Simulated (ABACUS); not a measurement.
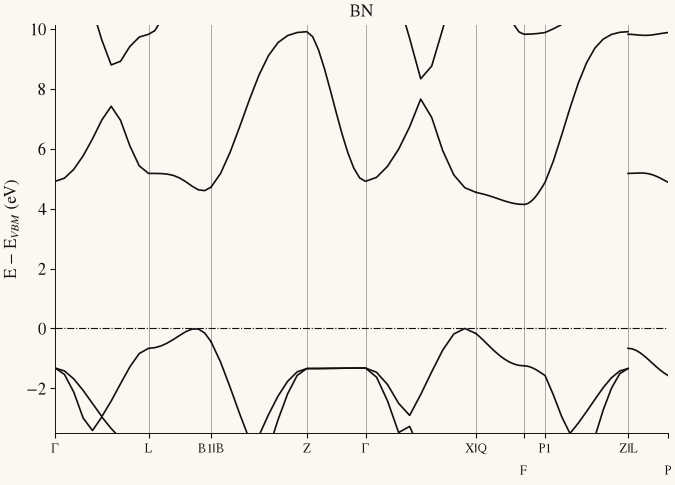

Band structure. Energies are counted from the top of the valence band.

Q: Which Bravais lattice do the labels of the path belong to?

A: A rhombohedral lattice: the path Γ–L–B1|B–Z–Γ–X|Q–F–P1–Z|L–P runs through the special points of its Brillouin zone.

The material is BN, space group R3m (No. 160), 2 atoms in the primitive cell; a = 2.502 Å, c = 10.119 Å (hexagonal axes).

Method: PBEsol, SPMS ONCV 1.0 PBE, no spin polarisation, no spin-orbit coupling, 1143 eV cutoff, Fermi-Dirac smearing of 0.05 eV (ABACUS).

Q: What does the band structure say about the gap?

A: The material is gapped. The gap along this path is 4.14 eV and indirect, from the valence-band top between Γ and X to the conduction-band bottom at F; the smallest direct gap is 4.65 eV, between L and B1.

Q: What are the direct gaps at P, L and F?

A: The direct gaps are 6.46 eV at P, 5.84 eV at L and 5.39 eV at F.

The density is read from an earlier self-consistent run, whose mesh may be coarse. The potentials were made for another functional. LDA, GGA and most meta-GGA functionals understate gaps. The usual form of BN is layered hexagonal. In reduced coordinates of the cell that was run, L is (0.5, 0, 0), B1 is (0.5, 0.197, −0.197), B is (0.803, 0.5, 0.197), Z is (0.5, 0.5, 0.5), X is (0.349, 0, −0.349), Q is (0.651, 0.349, 0), F is (0.5, 0.5, 0), P1 is (0.651, 0.651, 0.197) and P is (0.803, 0.349, 0.349).

Time and hardware: the ABACUS run behind this (2 atoms in its input, one SCF iteration) took 3 s (wall time) on 4 MPI ranks of AMD EPYC 9R45 (Zen 5). Command: `OMP_NUM_THREADS=1 mpirun -np 4 abacus > log`. The host was shared with other jobs, which can slow a run.
